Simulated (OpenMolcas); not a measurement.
## Multiconfigurational calculation for Os⁵⁺

- system: Os⁵⁺.
- method: state-averaged MS-CASPT2, IPEA shift 0.2, imaginary shift 0.3 hartree, closed shells 4f 5s 5p correlated, active space 3 electrons in the shell 5d, basis ANO-R1, X2C scalar Hamiltonian, spin-orbit coupling by RASSI with atomic mean-field integrals (OpenMolcas)

Input file:
```
&GATEWAY
Coord
1

Os 0.0 0.0 0.0
Basis=ANO-R1
Group=XYZ
NoMove
AngMom=0.0 0.0 0.0
AMFI
&SEWARD
&RASSCF
FileOrb=start.orb
Symmetry=1
Spin=4
nActEl=3 0 0
Inactive=15 19
Ras2=5 0
CIRoot=10 10 1
SDav=10
CIMx=300
Iter=120 100
PrWF=0.3
OrbListing=Nothing
MaxOrb=0
Atom
>>> COPY $Project.JobIph JOB001
&RASSCF
FileOrb=start.orb
Symmetry=1
Spin=2
nActEl=3 0 0
Inactive=15 19
Ras2=5 0
CIRoot=40 40 1
SDav=40
CIMx=300
Iter=120 100
PrWF=0.3
OrbListing=Nothing
MaxOrb=0
Atom
CIOnly
>>> COPY $Project.JobIph JOB002
&RASSI
NrOfJobIphs=2 10 40
1 2 3 4 5 6 7 8 9 10
1 2 3 4 5 6 7 8 9 10 11 12 13 14 15 16 17 18 19 20 21 22 23 24 25 26 27
28 29 30 31 32 33 34 35 36 37 38 39 40
IphNames
JOB001
JOB002
EJob
SpinOrbit
DIPRint=1.0
SOCoupling=1000.0
Subsets=2
MEES
Property=10
'ANGMOM' 1 'ANGMOM' 2 'ANGMOM' 3 'MLTPL  1' 1 'MLTPL  1' 2 'MLTPL  1' 3
'AMFI' 1 'AMFI' 2 'AMFI' 3 'MLTPL  2' 6
SOProperty=3
'ANGMOM' 1 'ANGMOM' 2 'ANGMOM' 3
>>> COPY JOB001 $Project.JobIph
&CASPT2
Multistate=10 1 2 3 4 5 6 7 8 9 10
Frozen=14 9
IPEA=0.2
Imaginary=0.3
MaxIter=60
WThr=0.0 0.3 0.05
PrWF=0.5
NoMix
>>> COPY JOB002 $Project.JobIph
&CASPT2
Multistate=40 1 2 3 4 5 6 7 8 9 10 11 12 13 14 15 16 17 18 19 20 21 22
23 24 25 26 27 28 29 30 31 32 33 34 35 36 37 38 39 40
Frozen=14 9
IPEA=0.2
Imaginary=0.3
MaxIter=60
WThr=0.0 0.3 0.05
PrWF=0.5
NoMix
```

The file start.orb holds starting orbitals from an earlier step. A driver script formed the levels outside the program, from RASSI's spin-orbit matrix and the CASPT2 energies (for multi-state variants, the effective Hamiltonian), averaged over the components of each term or state. The log and the time are those of the CASPT2 step.

Hardware: 1 thread of Arm Neoverse V1, 24 GiB of memory available, shared host.

Command:
```bash
OMP_NUM_THREADS=1 MOLCAS_MEM=2252 MOLCAS_PROJECT=a pymolcas a.inp > a.log  # once for each step of the input, in one work folder
```

The program's output (extracts):
```
--- CASPT2 ---
Orbital specifications:
      -----------------------

      Symmetry species                           1   2
                                                ag  au
      Frozen orbitals                           14   9
      Inactive orbitals                          1  10
      Active orbitals                            5   0
      Secondary orbitals                         7  10
      Deleted orbitals                           0   0
      Number of basis functions                 27  29
Type of calculation                        MS-CASPT2
      Fock operator                              state-specific
      IPEA shift                                 0.20
      Real shift                                 0.00
      Imaginary shift                            0.30
      The input orbitals will be transformed to quasi-canonical
Reference energy:      -17244.8911172807
      E2 (Non-variational):      -0.1968661862
      Shift correction:          -0.0006535975
      E2 (Variational):          -0.1975197837
      Total energy:          -17245.0886370644
      Residual norm:              0.0000007295
      Reference weight:           0.96508
      Contributions to the CASPT2 correlation energy
      Active & Virtual Only:         -0.0098048983
      One Inactive Excited:          -0.0753985275
      Two Inactive Excited:          -0.1116627604
Reference energy:      -17244.8911172807
      E2 (Non-variational):      -0.1960033824
      Shift correction:          -0.0006406114
      E2 (Variational):          -0.1966439938
      Total energy:          -17245.0877612746
      Residual norm:              0.0000005942
      Reference weight:           0.96544
      Contributions to the CASPT2 correlation energy
      Active & Virtual Only:         -0.0095804259
      One Inactive Excited:          -0.0750259217
      Two Inactive Excited:          -0.1113970349
::    CASPT2 Root  1     Total energy: -17245.08863706
::    CASPT2 Root  2     Total energy: -17245.08776127
::    CASPT2 Root  3     Total energy: -17245.08735375
::    CASPT2 Root  4     Total energy: -17245.08839166
::    CASPT2 Root  5     Total energy: -17245.08785619
::    CASPT2 Root  6     Total energy: -17245.08829798
::    CASPT2 Root  7     Total energy: -17245.08770427
::    CASPT2 Root  8     Total energy: -17245.03321004
::    CASPT2 Root  9     Total energy: -17245.03321004
::    CASPT2 Root 10     Total energy: -17245.03321005
::    MS-CASPT2 Root  1     Total energy: -17245.08881516
::    MS-CASPT2 Root  2     Total energy: -17245.08853018
::    MS-CASPT2 Root  3     Total energy: -17245.08835547
::    MS-CASPT2 Root  4     Total energy: -17245.08795735
::    MS-CASPT2 Root  5     Total energy: -17245.08777807
::    MS-CASPT2 Root  6     Total energy: -17245.08747465
::    MS-CASPT2 Root  7     Total energy: -17245.08711636
::    MS-CASPT2 Root  8     Total energy: -17245.03320606
::    MS-CASPT2 Root  9     Total energy: -17245.03320129
::    MS-CASPT2 Root 10     Total energy: -17245.03319773
--- CASPT2 ---
Orbital specifications:
      -----------------------

      Symmetry species                           1   2
                                                ag  au
      Frozen orbitals                           14   9
      Inactive orbitals                          1  10
      Active orbitals                            5   0
      Secondary orbitals                         7  10
      Deleted orbitals                           0   0
      Number of basis functions                 27  29
Type of calculation                        MS-CASPT2
      Fock operator                              state-specific
      IPEA shift                                 0.20
      Real shift                                 0.00
      Imaginary shift                            0.30
      The input orbitals will be transformed to quasi-canonical
Reference energy:      -17244.8228611548
      E2 (Non-variational):      -0.2024302669
      Shift correction:          -0.0008411486
      E2 (Variational):          -0.2032714154
      Total energy:          -17245.0261325702
      Residual norm:              0.0000000390
      Reference weight:           0.96274
      Contributions to the CASPT2 correlation energy
      Active & Virtual Only:         -0.0121620184
      One Inactive Excited:          -0.0767471932
      Two Inactive Excited:          -0.1135210553
Reference energy:      -17244.8228611548
      E2 (Non-variational):      -0.2024616034
      Shift correction:          -0.0008468283
      E2 (Variational):          -0.2033084318
      Total energy:          -17245.0261695865
      Residual norm:              0.0000000403
      Reference weight:           0.96272
      Contributions to the CASPT2 correlation energy
      Active & Virtual Only:         -0.0121561206
      One Inactive Excited:          -0.0767670474
      Two Inactive Excited:          -0.1135384355
::    CASPT2 Root  1     Total energy: -17245.02613257
::    CASPT2 Root  2     Total energy: -17245.02616959
::    CASPT2 Root  3     Total energy: -17245.02622015
::    CASPT2 Root  4     Total energy: -17245.02622351
::    CASPT2 Root  5     Total energy: -17245.02626123
::    CASPT2 Root  6     Total energy: -17245.02620797
::    CASPT2 Root  7     Total energy: -17245.02612711
::    CASPT2 Root  8     Total energy: -17245.02615926
::    CASPT2 Root  9     Total energy: -17245.02610596
::    CASPT2 Root 10     Total energy: -17245.00657050
::    CASPT2 Root 11     Total energy: -17245.00463270
::    CASPT2 Root 12     Total energy: -17245.00558801
::    CASPT2 Root 13     Total energy: -17245.00452213
::    CASPT2 Root 14     Total energy: -17245.00396660
::    CASPT2 Root 15     Total energy: -17245.00294093
::    CASPT2 Root 16     Total energy: -17245.00745681
::    CASPT2 Root 17     Total energy: -17245.00554775
::    CASPT2 Root 18     Total energy: -17245.00380427
::    CASPT2 Root 19     Total energy: -17245.00388678
::    CASPT2 Root 20     Total energy: -17245.00409543
::    CASPT2 Root 21     Total energy: -17245.00625735
::    CASPT2 Root 22     Total energy: -17245.00490783
::    CASPT2 Root 23     Total energy: -17245.00342108
::    CASPT2 Root 24     Total energy: -17245.00330904
::    CASPT2 Root 25     Total energy: -17245.00339828
::    CASPT2 Root 26     Total energy: -17245.00331415
::    CASPT2 Root 27     Total energy: -17245.00325086
::    CASPT2 Root 28     Total energy: -17245.00334259
::    CASPT2 Root 29     Total energy: -17244.95103861
::    CASPT2 Root 30     Total energy: -17244.95104396
```

Spin-orbit levels, grouped by J and assigned (the lowest 15):

| Configuration | Level | E (cm⁻¹) | LS purity (%) | Landé g |
| --- | --- | --- | --- | --- |
| 5d³ | ⁴F₃/₂ | 0 | 81 | 0.492 |
| 5d³ | ⁴F₅/₂ | 6,976 | 94 | 1.038 |
| 5d³ | ⁴F₇/₂ | 12,460 | 85 | 1.191 |
| 5d³ | J = 3/2 (even, mixed) | 15,760 | 47 | 1.382 |
| 5d³ | ⁴F₉/₂ | 16,040 | 58 | 1.219 |
| 5d³ | ⁴P₁/₂ | 18,390 | 70 | 2.074 |
| 5d³ | ²G₇/₂ | 25,060 | 82 | 0.947 |
| 5d³ | ²H₉/₂ | 26,520 | 56 | 1.071 |
| 5d³ | ⁴P₅/₂ | 26,750 | 89 | 1.551 |
| 5d³ | J = 3/2 (even, mixed) | 30,180 | 45 | 1.186 |
| 5d³ | ²P₁/₂ | 31,790 | 70 | 1.263 |
| 5d³ | ²H₁₁/₂ | 35,610 | 100 | 1.091 |
| 5d³ | ²D₅/₂ | 37,360 | 86 | 1.212 |
| 5d³ | ²G₉/₂ | 40,440 | 56 | 1.064 |
| 5d³ | ²F₅/₂ | 43,570 | 84 | 0.918 |

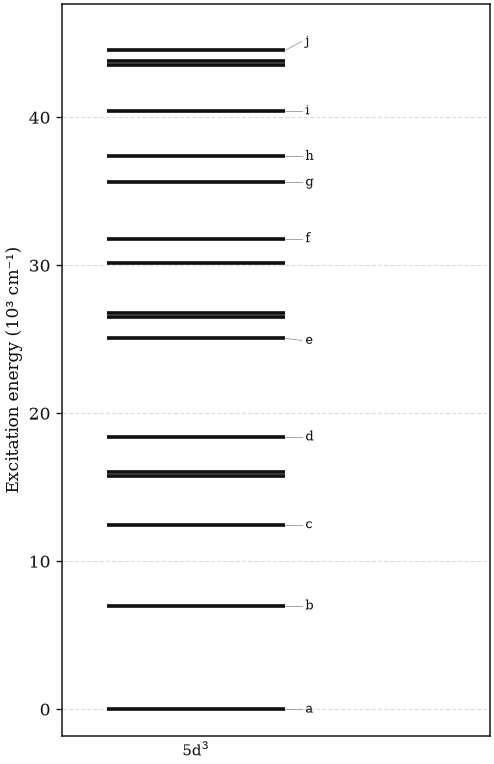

Figure 1. The lowest computed levels of Os⁵⁺, 10 of them lettered. a: 5d³ ⁴F₃/₂ at 0; b: 5d³ ⁴F₅/₂ at 6,980 cm⁻¹; c: 5d³ ⁴F₇/₂ at 12,500 cm⁻¹; d: 5d³ ⁴P₁/₂ at 18,400 cm⁻¹; e: 5d³ ²G₇/₂ at 25,100 cm⁻¹; f: 5d³ ²P₁/₂ at 31,800 cm⁻¹; g: 5d³ ²H₁₁/₂ at 35,600 cm⁻¹; h: 5d³ ²D₅/₂ at 37,400 cm⁻¹; i: 5d³ ²G₉/₂ at 40,400 cm⁻¹; j: 5d³ ²F₇/₂ at 44,500 cm⁻¹.

Key numbers:

| quantity | value |
| --- | --- |
| outcome | converged; degenerate states are split by up to 373 cm⁻¹ |
| lowest level | 5d³ ⁴F₃/₂ |
| first excited level | 5d³ ⁴F₅/₂, 6,976 cm⁻¹ (measured: 6,397) |
| energy of the lowest spin-free term | −17245.08800 hartree |
| energy of the lowest spin-orbit level | −17245.15386 hartree |
| CASPT2 correlation energy | −0.1969 hartree |
| largest spread among components of a term | 372.6 cm⁻¹ |
| lowest reference weight | 0.958 |
| wall time | 8.1 s |

Remarks:

The components of ⁴F, which symmetry makes degenerate, are split by 373 cm⁻¹ in CASPT2, and those of 5 more by over 50 cm⁻¹. This is an artefact; the levels of such states rest on averages and are uncertain by about as much. Caveats: small basis contracted for the neutral atom, rough for a high charge; only configurations of the active space are included.
